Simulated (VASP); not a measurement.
# InSb with r2SCAN + rVV10: from relaxation to properties, part 3 of 4

What structure does InSb take at this level, and what are its properties? Left out of this account: 1 further run (core levels: core levels are not valid at this level). The start is a cell from a database of measured crystal structures.

VASP 6.6.1; r2SCAN with rVV10; plane waves and PAW (In_d, Sb).

So far, gap on the k-mesh (eV): step 2 (relaxing cell and atoms (r2SCAN + rVV10)) 0.102; step 3 (second relaxation) 0.101; step 4 (density, ELF and potential (r2SCAN + rVV10)) 0.101. The relaxed cell has a = 6.523 Å (conventional setting).

### Step 5. Bands along the symmetry lines (r2SCAN + rVV10)

Levels along the symmetry lines show where the bands peak and cross; KPOINTS_OPT computes them in the converged potential.

The input, INCAR:

```
SYSTEM = InSb
PREC = Accurate
ENCUT = 400
EDIFF = 1E-06
NELM = 100
ISMEAR = 0
SIGMA = 0.05
LREAL = .FALSE.
ALGO = Normal
METAGGA = R2SCAN
LUSE_VDW = .TRUE.
IVDW_NL = 2
BPARAM = 11.95
CPARAM = 0.0093
LASPH = .TRUE.
NBANDS = 21
LORBIT = 11
LWAVE = .FALSE.
LCHARG = .FALSE.
KPAR = 2
```

The input, POSCAR:

```
InSb
1.0
    0.0000000000      3.2616514896      3.2616514896
    3.2616514896      0.0000000000      3.2616514896
    3.2616514896      3.2616514896      0.0000000000
In Sb
1 1
Direct
    0.0000000000      0.0000000000      0.0000000000
    0.2500000000      0.2500000000      0.2500000000
```

The input, KPOINTS:

```
Automatic mesh
0
Gamma
6 6 6
0 0 0
```

The input, KPOINTS_OPT:

```
Line mode
16
Line-mode
Reciprocal
  0.00000000   0.00000000   0.00000000 GAMMA
  0.50000000   0.00000000   0.50000000 X

  0.50000000   0.00000000   0.50000000 X
  0.50000000   0.25000000   0.75000000 W

  0.50000000   0.25000000   0.75000000 W
  0.37500000   0.37500000   0.75000000 K

  0.37500000   0.37500000   0.75000000 K
  0.00000000   0.00000000   0.00000000 GAMMA

  0.00000000   0.00000000   0.00000000 GAMMA
  0.50000000   0.50000000   0.50000000 L

  0.50000000   0.50000000   0.50000000 L
  0.62500000   0.25000000   0.62500000 U

  0.62500000   0.25000000   0.62500000 U
  0.50000000   0.25000000   0.75000000 W

  0.50000000   0.25000000   0.75000000 W
  0.50000000   0.50000000   0.50000000 L

  0.50000000   0.50000000   0.50000000 L
  0.37500000   0.37500000   0.75000000 K

  0.62500000   0.25000000   0.62500000 U
  0.50000000   0.00000000   0.50000000 X
```

PAW data sets: In_d and Sb (PBE family, release 64).

Run with:

```bash
> mpirun -np 2 vasp_std
```

Log:

```text
[... set-up lines as in an earlier step ...]
 entering main loop
       N       E                     dE             d eps       ncg     rms          rms(c)
Total rVV10 correction in eV:      0.5756418    23.4983124
Total rVV10 correction in eV:      0.5756418    23.4983124
DAV:   1     0.757125980392E+02    0.75713E+02   -0.64830E+03   677   0.706E+02
DAV:   2    -0.419207415885E+02   -0.11763E+03   -0.11236E+03   726   0.224E+02
DAV:   3    -0.509683052513E+02   -0.90476E+01   -0.89862E+01   837   0.654E+01
DAV:   4    -0.512384153503E+02   -0.27011E+00   -0.26998E+00   846   0.117E+01
DAV:   5    -0.512518916222E+02   -0.13476E-01   -0.13475E-01   972   0.218E+00    0.536E+00
Total rVV10 correction in eV:      0.5788529    23.4983133
Total rVV10 correction in eV:      0.5788529    23.4983133
DAV:   6    -0.481528044880E+02    0.30991E+01   -0.11836E+00   845   0.158E+01    0.277E+00
Total rVV10 correction in eV:      0.5852441    23.4983133
Total rVV10 correction in eV:      0.5852441    23.4983133
DAV:   7    -0.481433904809E+02    0.94140E-02   -0.59050E-02   762   0.186E+00    0.162E+00
Total rVV10 correction in eV:      0.5927423    23.4983133
Total rVV10 correction in eV:      0.5927423    23.4983133
DAV:   8    -0.481493563908E+02   -0.59659E-02   -0.22708E-02   770   0.932E-01    0.511E-01
Total rVV10 correction in eV:      0.5940956    23.4983133
Total rVV10 correction in eV:      0.5940956    23.4983133
DAV:   9    -0.481493106059E+02    0.45785E-04   -0.20385E-03   825   0.427E-01    0.171E-01
Total rVV10 correction in eV:      0.5939766    23.4983133
Total rVV10 correction in eV:      0.5939766    23.4983133
DAV:  10    -0.481492476012E+02    0.63005E-04   -0.48998E-04   785   0.172E-01    0.373E-02
Total rVV10 correction in eV:      0.5941086    23.4983133
Total rVV10 correction in eV:      0.5941086    23.4983133
DAV:  11    -0.481492428451E+02    0.47561E-05   -0.82790E-05   900   0.949E-02    0.613E-02
Total rVV10 correction in eV:      0.5941737    23.4983133
Total rVV10 correction in eV:      0.5941737    23.4983133
DAV:  12    -0.481492446971E+02   -0.18520E-05   -0.38795E-06   927   0.112E-02    0.500E-02
Total rVV10 correction in eV:      0.5941895    23.4983133
Total rVV10 correction in eV:      0.5941895    23.4983133
DAV:  13    -0.481492400024E+02    0.46946E-05   -0.48187E-06   896   0.304E-02    0.149E-02
Total rVV10 correction in eV:      0.5941738    23.4983133
Total rVV10 correction in eV:      0.5941738    23.4983133
DAV:  14    -0.481492401165E+02   -0.11407E-06   -0.21506E-07   436   0.499E-03
Total rVV10 correction in eV:      0.5941750    23.4983133
Total rVV10 correction in eV:      0.5941750    23.4983133
Total rVV10 correction in eV:      0.5941748    23.4983133
Total rVV10 correction in eV:      0.5941748    23.4983133
   1 F= -.48149240E+02 E0= -.48149161E+02  d E =-.157694E-03
 Start KPOINTS_OPT (optional k-point list driver)
k-point batch [1-16\160]
       N       E                     dE             ncg
DAV:   1     0.547073070443E+03   -0.35484E+04      680
DAV:   2    -0.140046828267E+04   -0.19475E+04      715
DAV:   3    -0.155986661244E+04   -0.15940E+03      784
DAV:   4    -0.156478074343E+04   -0.49141E+01      819
DAV:   5    -0.156508559013E+04   -0.30485E+00     1043
DAV:   6    -0.156508972600E+04   -0.41359E-02      855
DAV:   7    -0.156508994521E+04   -0.21922E-03     1062
DAV:   8    -0.156508994718E+04   -0.19652E-05      721
DAV:   9    -0.156508994727E+04   -0.90921E-07      559
[...]
k-point batch [145-160\160]
       N       E                     dE             ncg
DAV:   1     0.335085357427E+03   -0.75669E+04      677
DAV:   2    -0.152448655461E+04   -0.18596E+04      687
DAV:   3    -0.167669409238E+04   -0.15221E+03      872
DAV:   4    -0.168105456126E+04   -0.43605E+01      850
DAV:   5    -0.168129881402E+04   -0.24425E+00      979
DAV:   6    -0.168130414791E+04   -0.53339E-02      866
DAV:   7    -0.168130432937E+04   -0.18146E-03     1022
DAV:   8    -0.168130433117E+04   -0.18021E-05      752
DAV:   9    -0.168130433128E+04   -0.11192E-06      534
```

It took 3.1 min on 2 MPI ranks of AMD EPYC 7R43, shared host; peak memory 0.49 GiB.

Parts of OUTCAR (step 5):

```text
   k-points           NKPTS =     16   k-points in BZ     NKDIM =     16   number of bands    NBANDS=     21

   NELECT =      18.0000    total number of electrons

 E-fermi :   4.7603

 k-point     1 :       0.0000    0.0000    0.0000
  band No.  band energies     occupation
    ...
      5     -10.2530      2.00000
      6      -6.2956      2.00000
      7       4.6994      1.91470
      8       4.6994      1.91464
      9       4.6994      1.91464
     10       4.8004      0.25601
     11       7.8981      0.00000
     12       7.8982      0.00000
     13       7.8982      0.00000
     14      10.7447      0.00000
    ...

  Total        0.0373968      0.0373968      0.0373968      0.0000000      0.0000000     -0.0000000
  in kB        0.8633805      0.8633805      0.8633805      0.0000000      0.0000000     -0.0000000
  external PRESSURE =       0.8633805 kB  Pullay stress =       0.0000000 kB

  FREE ENERGIE OF THE ION-ELECTRON SYSTEM (eV)
  ---------------------------------------------------
  free  energy   TOTEN  =       -48.1492401165 eV

  energy  without entropy=      -48.1490824230  energy(sigma->0) =      -48.14916127

[... 9 parts as in an earlier step ...]

[... 8 further parts left out ...]
```

Spin-orbit coupling is off here; with elements this heavy it splits and shifts levels by tenths of an eV or more.

Numbers from this step:

```
bands                             : 21
pressure                          : 0.08634 GPa
least gap on mesh and path        : 0.1010 eV
least direct gap on mesh and path : 0.1010 eV
```

Electronic bands along the path, in eV, zero at the valence-band top; v1 is the highest filled band, c1 the lowest empty one:

| point | v4 | v3 | v2 | v1 | c1 | c2 | c3 | c4 |
| --- | --- | --- | --- | --- | --- | --- | --- | --- |
| Γ | -11.00 | 0.00 | 0.00 | 0.00 | 0.10 | 3.20 | 3.20 | 3.20 |
| X | -8.96 | -5.99 | -2.30 | -2.30 | 1.51 | 1.53 | 8.60 | 8.60 |
| W | -8.93 | -5.88 | -2.91 | -2.77 | 3.75 | 4.18 | 4.58 | 5.21 |
| K | -9.00 | -5.85 | -3.17 | -1.95 | 1.81 | 3.94 | 6.64 | 6.79 |
| Γ | -11.00 | 0.00 | 0.00 | 0.00 | 0.10 | 3.20 | 3.20 | 3.20 |
| L | -9.59 | -5.70 | -1.02 | -1.02 | 0.76 | 4.06 | 4.06 | 6.36 |
| U | -9.00 | -5.85 | -3.17 | -1.95 | 1.81 | 3.94 | 6.64 | 6.79 |
| W | -8.93 | -5.88 | -2.91 | -2.77 | 3.75 | 4.18 | 4.58 | 5.21 |
| L | -9.59 | -5.70 | -1.02 | -1.02 | 0.76 | 4.06 | 4.06 | 6.36 |
| K | -9.00 | -5.85 | -3.17 | -1.95 | 1.81 | 3.94 | 6.64 | 6.79 |
| jump to U | -9.00 | -5.85 | -3.17 | -1.95 | 1.81 | 3.94 | 6.64 | 6.79 |
| X | -8.96 | -5.99 | -2.30 | -2.30 | 1.51 | 1.53 | 8.60 | 8.60 |

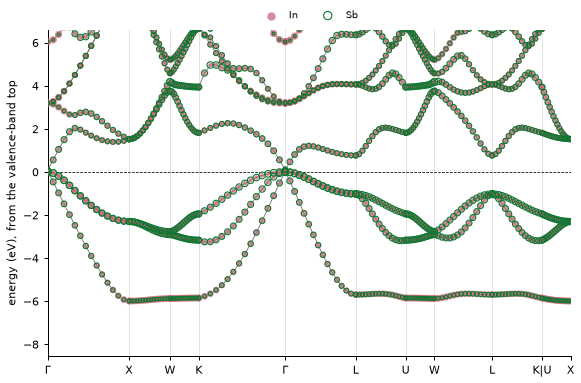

Electronic bands along the path; dots are coloured as in the legend, and their area grows with the weight.

The path finds the gap of the mesh within 0.02 eV, so the mesh comes close to both band edges.

### Step 6. Density of states (r2SCAN + rVV10)

A density of states needs more k-points than a total energy; ISMEAR = -5 takes tetrahedra, and LORBIT projects the states on the PAW spheres. The mesh is finer than in the run before.

Changes to INCAR since step 5:

```diff
@@ -5,3 +5,3 @@
 NELM = 100
-ISMEAR = 0
+ISMEAR = -5
 SIGMA = 0.05
@@ -20 +20,2 @@
 KPAR = 2
+NEDOS = 2001
```

POSCAR is that of step 5.

The input, KPOINTS:

```
Automatic mesh
0
Gamma
9 9 9
0 0 0
```

Run with:

```bash
> mpirun -np 2 vasp_std
```

Log:

```text
[... set-up lines as in an earlier step ...]
 entering main loop
       N       E                     dE             d eps       ncg     rms          rms(c)
Total rVV10 correction in eV:      0.5756418    23.4983124
Total rVV10 correction in eV:      0.5756418    23.4983124
DAV:   1     0.777380677192E+02    0.77738E+02   -0.65801E+03  1485   0.713E+02
DAV:   2    -0.408855955643E+02   -0.11862E+03   -0.11248E+03  1573   0.231E+02
DAV:   3    -0.509314932497E+02   -0.10046E+02   -0.99717E+01  1809   0.676E+01
DAV:   4    -0.512509543333E+02   -0.31946E+00   -0.31927E+00  1805   0.127E+01
DAV:   5    -0.512707527388E+02   -0.19798E-01   -0.19797E-01  2228   0.274E+00    0.535E+00
Total rVV10 correction in eV:      0.5787071    23.4983133
Total rVV10 correction in eV:      0.5787071    23.4983133
DAV:   6    -0.481715754164E+02    0.30992E+01   -0.11765E+00  1927   0.157E+01    0.277E+00
Total rVV10 correction in eV:      0.5849547    23.4983133
Total rVV10 correction in eV:      0.5849547    23.4983133
DAV:   7    -0.481625037494E+02    0.90717E-02   -0.57237E-02  1663   0.185E+00    0.162E+00
Total rVV10 correction in eV:      0.5923091    23.4983133
Total rVV10 correction in eV:      0.5923091    23.4983133
DAV:   8    -0.481684159447E+02   -0.59122E-02   -0.22459E-02  1700   0.931E-01    0.503E-01
Total rVV10 correction in eV:      0.5935519    23.4983133
Total rVV10 correction in eV:      0.5935519    23.4983133
DAV:   9    -0.481683203266E+02    0.95618E-04   -0.20422E-03  1829   0.428E-01    0.169E-01
Total rVV10 correction in eV:      0.5934346    23.4983133
Total rVV10 correction in eV:      0.5934346    23.4983133
DAV:  10    -0.481682645815E+02    0.55745E-04   -0.47345E-04  1695   0.167E-01    0.375E-02
Total rVV10 correction in eV:      0.5935658    23.4983133
Total rVV10 correction in eV:      0.5935658    23.4983133
DAV:  11    -0.481682600178E+02    0.45637E-05   -0.84555E-05  2018   0.958E-02    0.619E-02
Total rVV10 correction in eV:      0.5936311    23.4983133
Total rVV10 correction in eV:      0.5936311    23.4983133
DAV:  12    -0.481682617594E+02   -0.17416E-05   -0.40097E-06  1993   0.109E-02    0.498E-02
Total rVV10 correction in eV:      0.5936420    23.4983133
Total rVV10 correction in eV:      0.5936420    23.4983133
DAV:  13    -0.481682566717E+02    0.50877E-05   -0.53518E-06  1982   0.312E-02    0.143E-02
Total rVV10 correction in eV:      0.5936280    23.4983133
Total rVV10 correction in eV:      0.5936280    23.4983133
DAV:  14    -0.481682567743E+02   -0.10254E-06   -0.20528E-07  1010   0.467E-03
Total rVV10 correction in eV:      0.5936283    23.4983133
Total rVV10 correction in eV:      0.5936283    23.4983133
Total rVV10 correction in eV:      0.5936276    23.4983133
Total rVV10 correction in eV:      0.5936276    23.4983133
   1 F= -.48168257E+02 E0= -.48168257E+02  d E =0.000000E+00
```

Wall time 84 s (2 MPI ranks); peak memory 0.49 GiB.

OUTCAR, selected parts (step 6):

```text
   k-points           NKPTS =     35   k-points in BZ     NKDIM =     35   number of bands    NBANDS=     21

   NELECT =      18.0000    total number of electrons

 E-fermi :   4.6966

 k-point     1 :       0.0000    0.0000    0.0000
  band No.  band energies     occupation
    ...
      5     -10.2496      2.00000
      6      -6.3024      2.00000
      7       4.6934      2.00000
      8       4.6935      2.00000
      9       4.6935      2.00000
     10       4.7956      0.00000
     11       7.8956      0.00000
     12       7.8956      0.00000
     13       7.8956      0.00000
     14      10.7456      0.00000
    ...

  Total        0.0353316      0.0353316      0.0353316      0.0000000      0.0000000      0.0000000
  in kB        0.8157008      0.8157008      0.8157008      0.0000000      0.0000000      0.0000000
  external PRESSURE =       0.8157008 kB  Pullay stress =       0.0000000 kB

  FREE ENERGIE OF THE ION-ELECTRON SYSTEM (eV)
  ---------------------------------------------------
  free  energy   TOTEN  =       -48.1682567743 eV

  energy  without entropy=      -48.1682567743  energy(sigma->0) =      -48.16825677

[... 7 parts as in an earlier step ...]

[... 10 further parts left out ...]
```

This step gave:

```yaml
irreducible_k_points: 35
free_energy_toten: -48.17 eV
fermi_energy: 4.697 eV
pressure: 0.08157 GPa
gap_on_the_k_mesh: 0.1021 eV
least_direct_gap_on_the_k_mesh: 0.1021 eV
```

The density of states has structure finer than the step of the table below, so its rows give means over 2 eV, whole bins alone (the curve runs from -12.0 to 8.04 eV). Peaks (eV: height): total -5.6: 2.95, -3.0: 2.28, 3.9: 2.55, 7.7: 2.47; Sb p -5.6: 0.365, -3.0: 0.500, -2.0: 0.502, 2.0: 0.279; In p -3.0: 0.33, -2.3: 0.313, 3.9: 0.420, 6.3: 0.405; In s -9.6: 0.136, -5.6: 1.04, 2.0: 0.330; Sb s -9.0: 1.14.

States under -12.0 eV and over 8.0 eV are left out. Density of states against energy, zero at the valence-band top; means over each step; values in states/eV/cell:

| energy (eV) | total | Sb p | In p | In s | Sb s | In d | Sb d |
| --- | --- | --- | --- | --- | --- | --- | --- |
| -10 | 0.960 | 0.00325 | 0.0272 | 0.0772 | 0.449 | 0.0242 | 2.0e-4 |
| -8 | 0.0369 | 3.3e-5 | 0.00146 | 4.8e-4 | 0.0170 | 0.00113 | 4.5e-6 |
| -6 | 0.652 | 0.0799 | 0.0162 | 0.236 | 0.0284 | 0.00316 | 0.00214 |
| -4 | 0.391 | 0.0614 | 0.0284 | 0.0804 | 0.0310 | 0.00490 | 0.00105 |
| -2 | 1.70 | 0.441 | 0.259 | 0.0285 | 0.0139 | 0.0242 | 0.00470 |
| 0 | 0.252 | 0.0811 | 0.0335 | 0.00259 | 0.00147 | 0.00735 | 0.00104 |
| 2 | 1.14 | 0.138 | 0.0913 | 0.159 | 0.0651 | 0.0257 | 0.0265 |
| 4 | 1.51 | 0.146 | 0.258 | 0.0387 | 0.0292 | 0.0415 | 0.0684 |
| 6 | 1.30 | 0.141 | 0.222 | 0.0175 | 0.0239 | 0.0445 | 0.0658 |

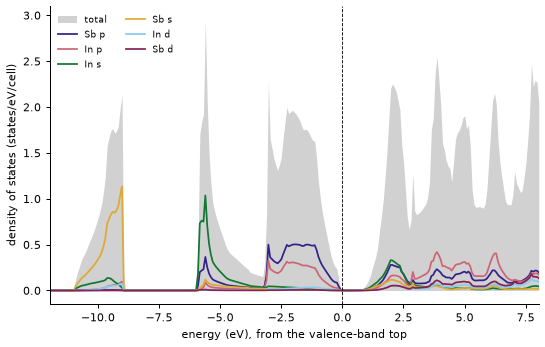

Density of states against energy.

The gap on this mesh is 0.10 eV. In the top eV of the valence band the largest shares in the PAW spheres are Sb p 33 % and In p 14 %; in the lowest eV of the conduction band, In s 24 %, Sb s 14 % and Sb p 11 %. The rest lies in smaller channels or between the spheres.

(Part 3 of 4 ends here.)

[Lines on the potential files, build, host, timing and source positions are cut from VASP's logs without a mark.]

[Logs are printed without paths, hosts, clocks, repeated set-up lines and the standing remarks that a program may print on its own settings, such as how far it seeks lower states.]

[Hosts, paths, dates, database ids (printed as entryN), source tags and the programs' standing remarks are cut or masked in the printed files.]

[A measured line is paired with the nearest computed mode of its activity, which favours agreement.]

[In band tables of VASP the shares of atoms and orbitals are scaled to a sum of 1 inside the atoms' spheres.]
